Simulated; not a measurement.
## The complex As_S-Pd_Ga in Ga2S3 (Cc) at charge −2

One charge state (−2) of a complex in Ga2S3 (Cc), run in a cell of 40 host atoms with 1 S and 1 Ga taken out and 1 As and 1 Pd put in.

Main program and level: unnamed code; plane-wave PAW DFT, LDA; relaxation and single points of a defect supercell at fixed charge in a uniform background.

## 1. The structure

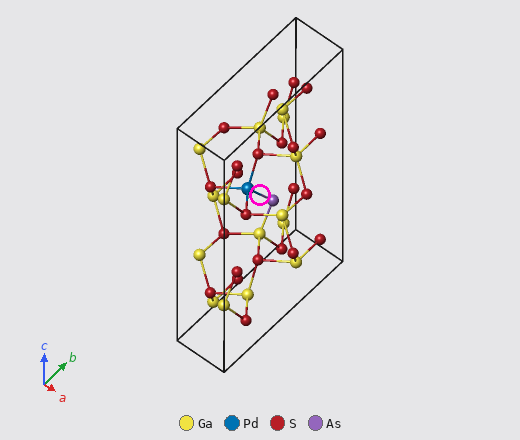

The cell as given, slightly off an axis (gallium yellow, palladium blue, sulfur red, arsenic purple). A ring marks the centre wherever it is empty.

The cell holds 40 atoms: 15 Ga, 1 Pd, 23 S and 1 As. Cell: a = 9.365 Å, b = 9.454 Å, c = 12.612 Å, α = 47.6°, β = 89.7°, γ = 84.2°. It derives from Ga2S3 (space group Cc). Nearest the centre at fractional (0.606, 0.337, 0.641): Pd16 at 1.08 Å, As36 at 1.12 Å, Ga7 at 2.67 Å, S32 at 2.84 Å, S24 at 2.89 Å, S28 at 2.92 Å, S20 at 3.41 Å, Ga2 at 3.52 Å. The cell carries charge −2.

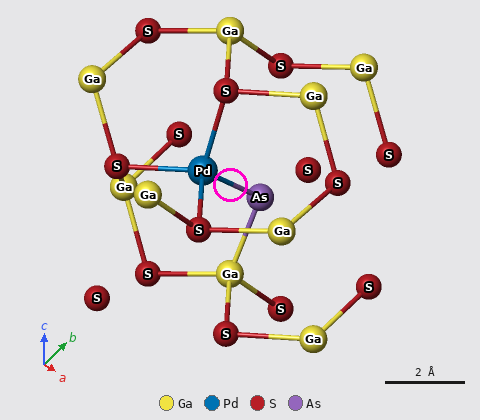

The atoms within 5 Å of the centre. A ring marks the centre wherever it is empty. Bonds to atoms that aren't drawn are left out.

Known beforehand: the electronic dielectric constant, principal values (6.44, 6.55, 6.71), and the static one, principal values (8.73, 9.36, 13.44), computed on the host (DFPT, LDA).

The cell's shortest repeat is 9.4 Å.

## 2. Relaxing the atoms, LDA

Each atom starts 0.08 Å or so off its site in a random direction. Forces are taken at the zone centre alone. The cell holds 2 electrons more than the neutral one, with a uniform background that keeps it neutral on the whole.

A first try with fixed occupations did not converge (60 cycles in all, 12 s). This run has a Fermi–Dirac width of 0.01 eV.

File qm2.relax_smeared/input.yaml:

```yaml
crystal:
  lattice:
    - [-3.55672039, 6.29346998, 5.95333938]
    - [7.37331524, 0.0, 5.91756461]
    - [10.93003563, 6.29346998, -0.03577476]
  atoms:
    - { symbol: Ga, position: [0.32585055, 0.05484746, 0.24248545] }
    - { symbol: Ga, position: [0.32585055, 0.05484746, 0.74248545] }
    - { symbol: Ga, position: [0.82585055, 0.55484746, 0.24248545] }
    - { symbol: Ga, position: [0.82585055, 0.55484746, 0.74248545] }
    - { symbol: Ga, position: [0.00751455, 0.87318346, 0.42414945] }
    - { symbol: Ga, position: [0.00751455, 0.87318346, 0.92414945] }
    - { symbol: Ga, position: [0.50751455, 0.37318346, 0.42414945] }
    - { symbol: Ga, position: [0.50751455, 0.37318346, 0.92414945] }
    - { symbol: Ga, position: [0.00622654, 0.36634124, 0.0899549] }
    - { symbol: Ga, position: [0.00622654, 0.36634124, 0.5899549] }
    - { symbol: Ga, position: [0.50622654, 0.86634124, 0.0899549] }
    - { symbol: Ga, position: [0.50622654, 0.86634124, 0.5899549] }
    - { symbol: Ga, position: [0.1600451, 0.71252269, 0.24377346] }
    - { symbol: Ga, position: [0.1600451, 0.71252269, 0.74377346] }
    - { symbol: Ga, position: [0.6600451, 0.21252269, 0.24377346] }
    - { symbol: Ga, position: [0.6600451, 0.21252269, 0.74377346] }
    - { symbol: S, position: [0.36668564, 0.12744269, 0.0318608] }
    - { symbol: S, position: [0.36668564, 0.12744269, 0.5318608] }
    - { symbol: S, position: [0.86668564, 0.62744269, 0.0318608] }
    - { symbol: S, position: [0.86668564, 0.62744269, 0.5318608] }
    - { symbol: S, position: [0.2181392, 0.77598912, 0.38331436] }
    - { symbol: S, position: [0.2181392, 0.77598912, 0.88331436] }
    - { symbol: S, position: [0.7181392, 0.27598912, 0.38331436] }
    - { symbol: S, position: [0.7181392, 0.27598912, 0.88331436] }
    - { symbol: S, position: [0.04362579, 0.44373242, 0.37583688] }
    - { symbol: S, position: [0.04362579, 0.44373242, 0.87583688] }
    - { symbol: S, position: [0.54362579, 0.94373242, 0.37583688] }
    - { symbol: S, position: [0.54362579, 0.94373242, 0.87583688] }
    - { symbol: S, position: [0.37416312, 0.61319509, 0.20637421] }
    - { symbol: S, position: [0.37416312, 0.61319509, 0.70637421] }
    - { symbol: S, position: [0.87416312, 0.11319509, 0.20637421] }
    - { symbol: S, position: [0.87416312, 0.11319509, 0.70637421] }
    - { symbol: S, position: [0.046614, 0.96963067, 0.03686751] }
    - { symbol: S, position: [0.046614, 0.96963067, 0.53686751] }
    - { symbol: S, position: [0.546614, 0.46963067, 0.03686751] }
    - { symbol: S, position: [0.546614, 0.46963067, 0.53686751] }
    - { symbol: S, position: [0.21313249, 0.30311219, 0.203386] }
    - { symbol: S, position: [0.21313249, 0.30311219, 0.703386] }
    - { symbol: S, position: [0.71313249, 0.80311219, 0.203386] }
    - { symbol: S, position: [0.71313249, 0.80311219, 0.703386] }
  supercell: [1, 1, 1]
  defects:
    - { substitution: { at: 35, symbol: As } }
    - { substitution: { at: 15, symbol: Pd } }
total_charge: -2
basis:
  ecutwfc: 420
  xc_grid: 2
hamiltonian:
  xc: lda
kpoints:
  mp_grid: { grid: [1, 1, 1] }
scf:
  occupations: { method: fermi_dirac, width: 0.01 }
  max_iter: 60
output:
  forces: true
  charged_corrections:
    epsilon: [[6.45, 0.0, -0.06], [0.0, 6.55, 0.0], [-0.06, 0.0, 6.7]]
    static_epsilon: [[9.5, 0.0, -1.74], [0.0, 9.36, 0.0], [-1.74, 0.0, 12.67]]
    defect_position: [0.605688, 0.336984, 0.640675]
relax:
  f_tol: 0.02
  max_steps: 80
  random_displacement: { amplitude: 0.08, seed: 5217 }
checkpoint:
  write: "../qm2.relax_smeared.run"
  compress: false
  write_wavefunctions: true
  write_every: 100000
```

On the command line:

```
$ dft run input.yaml --threads 4 --pin off --max-ram 6594MiB --backend cpu --events-out ev --progress --plain --runs-dir out
```

Numbers of over 12 decimals in the logs are rounded to 6 here.

The log of the run:

```text
[... repeated set-up lines and file paths are left out, and long positions are rounded to six places ...]
Engine: dft, aarch64-unknown-linux-gnu
Pseudopotentials: kind: paw
Pseudopotential: Ga, paw, valence charge 13, recommended cutoff 420 eV (normal), Ga.paw
Pseudopotential: Pd, paw, valence charge 18, recommended cutoff 420 eV (normal), Pd.paw
Pseudopotential: S, paw, valence charge 6, recommended cutoff 420 eV (normal), S.paw
Pseudopotential: As, paw, valence charge 15, recommended cutoff 420 eV (normal), As.paw
Functional definition: SPW92
  exchange = slater_x
  correlation = pw_c
Crystal: 40 atoms, lattice volume = 817.433 Å³
Basis set: ecut = 420 eV, 15993 PW (Γ), exchange–correlation on 128×128×180 points (8 copies of the dense FFT grid, shifted against one another)
Bands: 224, of which v1, the nominal top of the filled ones, is band 184 counted from 1 (183 counted from 0)
Symmetry: 1 space group operations
k-points: 1
Non-local potential: Ga, projectors of the file, l = 0: 2, l = 1: 2, l = 2: 3, l = 3: 1
Non-local potential: Pd, projectors of the file, l = 0: 2, l = 1: 2, l = 2: 2, l = 3: 1
Non-local potential: S, projectors of the file, l = 0: 2, l = 1: 2, l = 2: 2
Non-local potential: As, projectors of the file, l = 0: 2, l = 1: 2, l = 2: 3, l = 3: 1
PAW form: soft (Blöchl's): semilocal exchange-correlation on the pseudo side does not see the compensation charge
PAW frozen core: Ga, regenerated for the run's functional, and the local potential with it (the file was generated under x = pbe(κ = 0.804, μ = 0.219515), c = pbe(β = 0.066725))
PAW frozen core: Pd, regenerated for the run's functional, and the local potential with it (the file was generated under x = pbe(κ = 0.804, μ = 0.219515), c = pbe(β = 0.066725))
PAW frozen core: S, regenerated for the run's functional, and the local potential with it (the file was generated under x = pbe(κ = 0.804, μ = 0.219515), c = pbe(β = 0.066725))
PAW frozen core: As, regenerated for the run's functional, and the local potential with it (the file was generated under x = pbe(κ = 0.804, μ = 0.219515), c = pbe(β = 0.066725))
PAW one-centre angular grid: Ga, 590 points (default); XC on 64 Gauss nodes
PAW one-centre angular grid: Pd, 590 points (default); XC on 64 Gauss nodes
PAW one-centre angular grid: S, 110 points (default); XC on 64 Gauss nodes
PAW one-centre angular grid: As, 590 points (default); XC on 64 Gauss nodes
Initial density: superposition of atomic densities (neutral atoms scaled as one to the charged cell's electrons: chi_scale 0, normalization atom), corrected by the library's trained network
Initial wavefunctions: pseudopotential atomic-orbital guess
Functional: x = slater, c = lda
SCF iter   1: F=—  HF=-87230.647579 eV  |F-HF|=—  |Δ(HF+E_count)|=         —  Δρ=2.38e-2  dr2=3.30e0  ethr=1.77e-3  ⟨swp⟩=6.0  Hψ=852  notcnv=0  defer=7
preconditioner: auto → LDOS  [insulator: Δε(μ)=0.096 eV  Ē_g=13.109 eV  σ=0.010 eV  W_gap=0.98  n_scr=196 (ndim 8)  ℏωp=24.3 eV  f_vac=0.015  D(μ)=3.20/eV (n_scr^D=6)  ε∞_Penn≈4.4  β→1.0]
SCF iter   2: F=—  HF=-87231.328139 eV  |F-HF|=—  |Δ(HF+E_count)|=   6.81e-1  Δρ=2.53e-2  dr2=4.86e0  ethr=8.98e-4  ⟨swp⟩=3.0  Hψ=453  notcnv=0  defer=34
SCF iter   3: F=—  HF=-87229.470346 eV  |F-HF|=—  |Δ(HF+E_count)|=    1.86e0  Δρ=4.08e-3  dr2=1.70e-1  ethr=8.98e-4  ⟨swp⟩=3.0  Hψ=373  notcnv=0  defer=34
SCF iter   4: F=—  HF=-87229.424426 eV  |F-HF|=—  |Δ(HF+E_count)|=   4.59e-2  Δρ=2.59e-3  dr2=4.65e-2  ethr=4.63e-5  ⟨swp⟩=2.0  Hψ=448  notcnv=0  defer=34
SCF iter   5: F=—  HF=-87229.424761 eV  |F-HF|=—  |Δ(HF+E_count)|=   3.35e-4  Δρ=3.79e-3  dr2=9.25e-2  ethr=1.26e-5  ⟨swp⟩=2.0  Hψ=379  notcnv=0  defer=34
SCF iter   6: F=—  HF=-87229.418889 eV  |F-HF|=—  |Δ(HF+E_count)|=   5.87e-3  Δρ=5.93e-4  dr2=3.25e-3  ethr=1.26e-5  ⟨swp⟩=2.0  Hψ=273  notcnv=0  defer=34
SCF iter   7: F=—  HF=-87229.419921 eV  |F-HF|=—  |Δ(HF+E_count)|=   1.03e-3  Δρ=9.06e-4  dr2=5.74e-3  ethr=8.84e-7  ⟨swp⟩=2.0  Hψ=267  notcnv=0  defer=34
SCF iter   8: F=—  HF=-87229.419652 eV  |F-HF|=—  |Δ(HF+E_count)|=   2.70e-4  Δρ=4.80e-4  dr2=1.66e-3  ethr=8.84e-7  ⟨swp⟩=2.0  Hψ=268  notcnv=0  defer=34
SCF iter   9: F=—  HF=-87229.419541 eV  |F-HF|=—  |Δ(HF+E_count)|=   1.11e-4  Δρ=6.17e-5  dr2=3.36e-5  ethr=4.50e-7  ⟨swp⟩=2.0  Hψ=191  notcnv=0  defer=34
SCF iter  10: F=-87229.419539 eV  HF=-87229.419543 eV  |F-HF|=4.66e-6  |Δ(HF+E_count)|=   2.45e-6  Δρ=2.71e-5  dr2=6.35e-6  ethr=2.72e-9  ⟨swp⟩=4.0  Hψ=778  notcnv=0
SCF 1 converged in 10 iterations: F = -87229.419539 eV  dr2 = 6.35e-6
  greatest PAW one-centre occupation: 0.999 electrons in one spin orbital (limit 2), on the As atom at site 35 (counted from 0), in its partial waves of l = 2
relax step   1: F+E_penalty+E_count = -87229.41953879 eV  Δ(F+E_penalty+E_count) = +0.000e0 eV  max|allowed force component| = 1.990e0 eV/Å  Δτ_max = 0.0000 Å  (10 SCF iters, dr2 threshold 1.00e-5 eV, accepted)
[... the SCF cycles and remarks between the steps are left out from here to the last step ...]
relax step   2: F+E_penalty+E_count = -87230.88525749 eV  Δ(F+E_penalty+E_count) = -1.466e0 eV  max|allowed force component| = 7.729e-1 eV/Å  Δτ_max = 0.1985 Å  (7 SCF iters, dr2 threshold 1.00e-4 eV, accepted)
relax step   3: F+E_penalty+E_count = -87231.08709863 eV  Δ(F+E_penalty+E_count) = -2.018e-1 eV  max|allowed force component| = 6.125e-1 eV/Å  Δτ_max = 0.2000 Å  (6 SCF iters, dr2 threshold 3.73e-5 eV, accepted)
relax step   4: F+E_penalty+E_count = -87231.37674881 eV  Δ(F+E_penalty+E_count) = -2.897e-1 eV  max|allowed force component| = 4.969e-1 eV/Å  Δτ_max = 0.1440 Å  (6 SCF iters, dr2 threshold 5.66e-5 eV, accepted)
relax step   5: F+E_penalty+E_count = -87231.50027082 eV  Δ(F+E_penalty+E_count) = -1.235e-1 eV  max|allowed force component| = 2.713e-1 eV/Å  Δτ_max = 0.1371 Å  (6 SCF iters, dr2 threshold 1.00e-4 eV, accepted)
relax step   6: F+E_penalty+E_count = -87231.58260743 eV  Δ(F+E_penalty+E_count) = -8.234e-2 eV  max|allowed force component| = 2.437e-1 eV/Å  Δτ_max = 0.1742 Å  (7 SCF iters, dr2 threshold 2.19e-5 eV, accepted)
relax step   7: F+E_penalty+E_count = -87231.61251040 eV  Δ(F+E_penalty+E_count) = -2.990e-2 eV  max|allowed force component| = 1.879e-1 eV/Å  Δτ_max = 0.0554 Å  (6 SCF iters, dr2 threshold 1.77e-5 eV, accepted)
relax step   8: F+E_penalty+E_count = -87231.63490624 eV  Δ(F+E_penalty+E_count) = -2.240e-2 eV  max|allowed force component| = 1.327e-1 eV/Å  Δτ_max = 0.0973 Å  (6 SCF iters, dr2 threshold 2.10e-5 eV, accepted)
[...]
SCF iter   5: F=—  HF=-87231.710126 eV  |F-HF|=—  |Δ(HF+E_count)|=   3.16e-6  Δρ=8.90e-6  dr2=8.13e-7  ethr=6.70e-9  ⟨swp⟩=2.0  Hψ=373  notcnv=0  defer=34
SCF iter   6: F=—  HF=-87231.710126 eV  |F-HF|=—  |Δ(HF+E_count)|=   1.14e-7  Δρ=3.71e-6  dr2=1.29e-7  ethr=2.21e-10  ⟨swp⟩=2.0  Hψ=370  notcnv=0  defer=34
SCF iter   7: F=-87231.710126 eV  HF=-87231.710126 eV  |F-HF|=1.10e-8  |Δ(HF+E_count)|=   5.79e-9  Δρ=1.29e-6  dr2=1.59e-8  ethr=2.72e-11  ⟨swp⟩=4.0  Hψ=701  notcnv=0
SCF 20 converged in 7 iterations: F = -87231.710126 eV  dr2 = 1.59e-8
relax step  20: F+E_penalty+E_count = -87231.71012575 eV  Δ(F+E_penalty+E_count) = -3.437e-4 eV  max|allowed force component| = 1.637e-2 eV/Å  Δτ_max = 0.0123 Å  (7 SCF iters, accepted)
NSCF: frozen V_eff on 1 k-points
the band table was solved once a step of the walk had ended and its energy, with any forces and stress, was formed, with the checks that follow a solve (859 applications of the Hamiltonian). They found nothing against the state; [...]
SCF converged after 7 iterations
Free energy (F): -87231.710126 eV
Harris-Foulkes:  -87231.710126 eV  (|F-HF|=1.10e-8)
Internal energy: -87231.710126 eV  (E = F + TS)
E sigma→0 (E₀):  -87231.710126 eV
Fermi energy:    7.650427 eV
--- Per-component energies (eV) ---
  E_band       = -1812.481359
  E_kinetic    = 4860.321205
  E_local      = -42969.732162  (includes V_loc(G=0)·N_el)
  E_nonlocal   = 6668.399513
  E_hartree    = 19664.172330
  E_xc         = -3511.886974
  E_vxc        = -3213.388984  (∫ρ·V_xc dr)
  E_paw        = -47179.924718  (= ΣΔE_a)
  E_vpaw       = -6486.430233  (= ΣTr[D̂ρ^β])
  E_aug_tail   = -0.001709  (compensation charges beyond the density's cutoff)
  E_ewald      = -24795.264316
  E_core_change = 32.206706  (= ΣΔE_core)
  E_smearing   = -0.000000  (= −TS)
  E_closure    = 0.000000  (closes the sum)
  E_deformation_potential = -25.789454  (in the stress; not in F)
  Σ components = -87231.710126   (vs F -87231.710126, Δ=0.00e0)
--- Forces (eV/Å), atoms counted from 1 ---
  atom   1  Ga     0.00022147    -0.00076101     0.00114294
  atom   2  Ga     0.00820145    -0.00440487    -0.00691580
  atom   3  Ga    -0.00175797     0.00597847    -0.00312671
  atom   4  Ga     0.00133839    -0.00294472     0.00210568
  atom   5  Ga    -0.00087284    -0.00209596    -0.00012689
  atom   6  Ga    -0.00160559    -0.00378630    -0.00021503
  atom   7  Ga     0.00567778    -0.00835166     0.00313372
  atom   8  Ga    -0.00148806     0.00240705     0.00034710
  atom   9  Ga    -0.00097096     0.00115851     0.00095799
  atom  10  Ga     0.00411135     0.00390500    -0.00329351
  atom  11  Ga    -0.00093752    -0.00256038    -0.00520560
  atom  12  Ga     0.00071915     0.00399385     0.00092668
  atom  13  Ga    -0.00452841     0.00111577     0.00018283
  atom  14  Ga     0.00253424    -0.00104849     0.00403711
  atom  15  Ga     0.00197602     0.00574557     0.00378068
  atom  16  Pd     0.00948570     0.00109931     0.00085080
  atom  17  S      0.00025679     0.00019166     0.00526408
  atom  18  S     -0.00341452    -0.00485543    -0.00048626
  atom  19  S      0.00172863    -0.00152108     0.00057322
  atom  20  S     -0.00005596     0.00335095    -0.00309494
  atom  21  S      0.00478208    -0.00149703    -0.00218924
  atom  22  S     -0.00209825    -0.00190479     0.00174098
  atom  23  S     -0.00473612     0.00054598     0.00437751
  atom  24  S      0.00322820     0.00749035    -0.00356930
  atom  25  S     -0.00190346    -0.00614810    -0.00283041
  atom  26  S      0.00061309    -0.00379973    -0.00052959
  atom  27  S      0.00090367    -0.00002858    -0.00011956
  atom  28  S     -0.00478821     0.00956792    -0.00358799
  atom  29  S      0.00124245     0.00253668     0.00048006
  atom  30  S      0.00175884    -0.00337067     0.00268173
  atom  31  S      0.00097253     0.00012239    -0.00037752
  atom  32  S     -0.00634231     0.00971181     0.00251870
  atom  33  S     -0.00014238     0.00106606    -0.00023246
  atom  34  S      0.00399536     0.00078022    -0.00003884
  atom  35  S      0.00072031    -0.00342483     0.00332224
  atom  36  As    -0.01637247    -0.00458936     0.00763124
  atom  37  S      0.00170618     0.00075513    -0.00069602
  atom  38  S     -0.00591680    -0.00483028    -0.01055736
  atom  39  S      0.00025275    -0.00048624    -0.00076020
  atom  40  S      0.00152097     0.00089562     0.00188730
  max |Σ_I F_I| component: 1.56e-5 eV/Å
--- Charged-cell corrections in eV (Makov–Payne, q = -2.000 e, ε = [[9.500, 0.000, -1.740], [0.000, 9.360, 0.000], [-1.740, 0.000, 12.670]]) ---
  F (periodic)     = -87231.710126  (uncorrected; the corrections below are reported, never added to it)
  E_corr1          = +0.843150  (monopole, q²α_M/2ε̄L, of the cell on which ε is isotropic)
  F Makov-Payne    = -87230.866976  (F + E_corr1; no measured alignment; for a localised charge, not one spread in a band: unchecked)
  no potential alignment in this run, which stands beside a crystal: run the host's input off dft write-host-input, and read the two finished runs by dft place-levels (neither reads a slab, a wire or a sheet, whose cell leaves a vacuum)
--- Band table (eV) ---
  k-point 0: bands = ["-76.8918", "-42.8584", "-42.6761", "-42.5997", [... 216 left out ...] "11.8892", "11.9569", "12.0481", "12.1467"]
--- Relaxed structure (20 steps of the walk, 20 accepted, 0 SCFs on fresh bases) ---
  F+E_penalty+E_count = -87231.71012575 eV   max|allowed force component| = 1.637e-2 eV/Å
  atoms:
    - { symbol: Ga, position: [0.324205, 0.051435, 0.241397] }
    - { symbol: Ga, position: [0.353472, 0.024177, 0.757473] }
    - { symbol: Ga, position: [0.824524, 0.552441, 0.249394] }
    - { symbol: Ga, position: [0.819399, 0.539046, 0.753713] }
    - { symbol: Ga, position: [-0.002419, 0.878218, 0.421182] }
    - { symbol: Ga, position: [0.002266, 0.891763, 0.915047] }
    - { symbol: Ga, position: [0.551055, 0.294621, 0.495666] }
    - { symbol: Ga, position: [0.515181, 0.358339, 0.931749] }
    - { symbol: Ga, position: [0.002602, 0.366838, 0.095295] }
    - { symbol: Ga, position: [0.032150, 0.361133, 0.592403] }
    - { symbol: Ga, position: [0.500179, 0.847985, 0.093279] }
    - { symbol: Ga, position: [0.503732, 0.851150, 0.595892] }
    - { symbol: Ga, position: [0.165232, 0.722958, 0.228814] }
    - { symbol: Ga, position: [0.153903, 0.719182, 0.744747] }
    - { symbol: Ga, position: [0.652926, 0.211067, 0.248207] }
    - { symbol: Pd, position: [0.641219, 0.227852, 0.708713] }
    - { symbol: S, position: [0.369578, 0.118492, 0.034828] }
    - { symbol: S, position: [0.374325, 0.112223, 0.537207] }
    - { symbol: S, position: [0.868348, 0.629955, 0.037156] }
    - { symbol: S, position: [0.883662, 0.611512, 0.545618] }
    - { symbol: S, position: [0.203094, 0.789237, 0.372581] }
    - { symbol: S, position: [0.212547, 0.778217, 0.884191] }
    - { symbol: S, position: [0.731866, 0.262689, 0.387736] }
    - { symbol: S, position: [0.708605, 0.277905, 0.871271] }
    - { symbol: S, position: [0.046208, 0.454576, 0.370090] }
    - { symbol: S, position: [0.039368, 0.449779, 0.880189] }
    - { symbol: S, position: [0.540878, 0.935082, 0.379448] }
    - { symbol: S, position: [0.562468, 0.922598, 0.888426] }
    - { symbol: S, position: [0.361045, 0.616585, 0.191137] }
    - { symbol: S, position: [0.368560, 0.603368, 0.721764] }
    - { symbol: S, position: [0.864015, 0.118684, 0.202769] }
    - { symbol: S, position: [0.883506, 0.135126, 0.699876] }
    - { symbol: S, position: [0.028439, 0.977527, 0.037301] }
    - { symbol: S, position: [0.054219, 0.974874, 0.529996] }
    - { symbol: S, position: [0.538710, 0.463009, 0.041958] }
    - { symbol: As, position: [0.476881, 0.508415, 0.525295] }
    - { symbol: S, position: [0.214263, 0.299284, 0.204316] }
    - { symbol: S, position: [0.263235, 0.316003, 0.676367] }
    - { symbol: S, position: [0.689337, 0.761621, 0.242905] }
    - { symbol: S, position: [0.715691, 0.806693, 0.694243] }
```

It took 61 s on 4 threads of Arm Neoverse V2, shared host; peak memory 0.95 GiB; 3.7 min of CPU time.

(Part 1 of 2 ends here.)

[Logs are printed without paths, hosts, clocks, repeated set-up lines and the standing remarks that a program may print on its own settings, such as how far it seeks lower states.]

[Hosts, paths, dates, database ids (printed as entryN), source tags and the programs' standing remarks are cut or masked in the printed files.]

[A defect's name tells the site on which it was built; relaxed atoms can leave that site.]

[For some hosts the program warned that the k-mesh of the response run may be too coarse for force constants and the static dielectric constant; such warnings are not shown here.]
